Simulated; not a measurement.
# Direct or indirect: AgI (F-43m)

Space group F-43m (No. 216). a = 6.473 Å, b = 6.473 Å, c = 6.473 Å, α = 90.00°, β = 90.00°, γ = 90.00°
```csv
atom,site,symmetry,x,y,z
I,4c,-43m,0.2500,0.2500,0.2500
Ag,4a,-43m,0.0000,0.0000,0.0000
```

Method: PBE, independent particles, without spin-orbit coupling, line width 0.15 eV (Gaussian). The band structure gives a fundamental gap of 1.34 eV. The spectrum of vertical transitions near the edge:

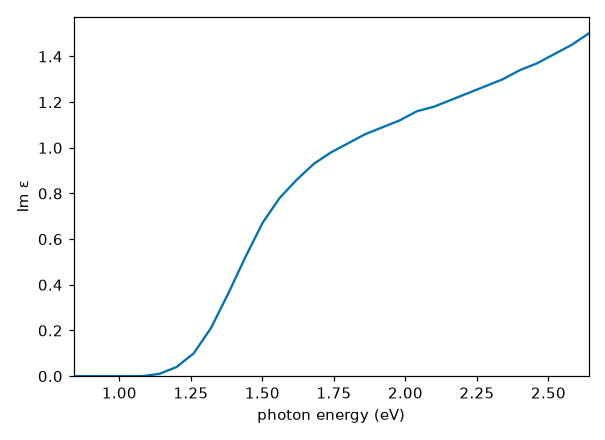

**Question.** Is the gap direct or indirect, and about where do vertical transitions set in?

**Answer.** Direct: the band path has its least direct gap at the fundamental one, 1.34 eV, and the curves rise from there. Lines are broadened by 0.15 eV, which spreads the edge.

Run times and hardware (PBE, AgI, 2 atoms, k-mesh 6×6×6, cutoff 420 eV), all on 4 threads of Arm Neoverse V2, shared host:

| run | dense mesh | wall time |
| --- | --- | --- |
| SCF and bands | – | 1.5 s |
| SCF and optical response | 10×10×10 | 12 s |

[Logs are printed without paths, hosts, clocks, repeated set-up lines and the standing remarks that a program may print on its own settings, such as how far it seeks lower states.]
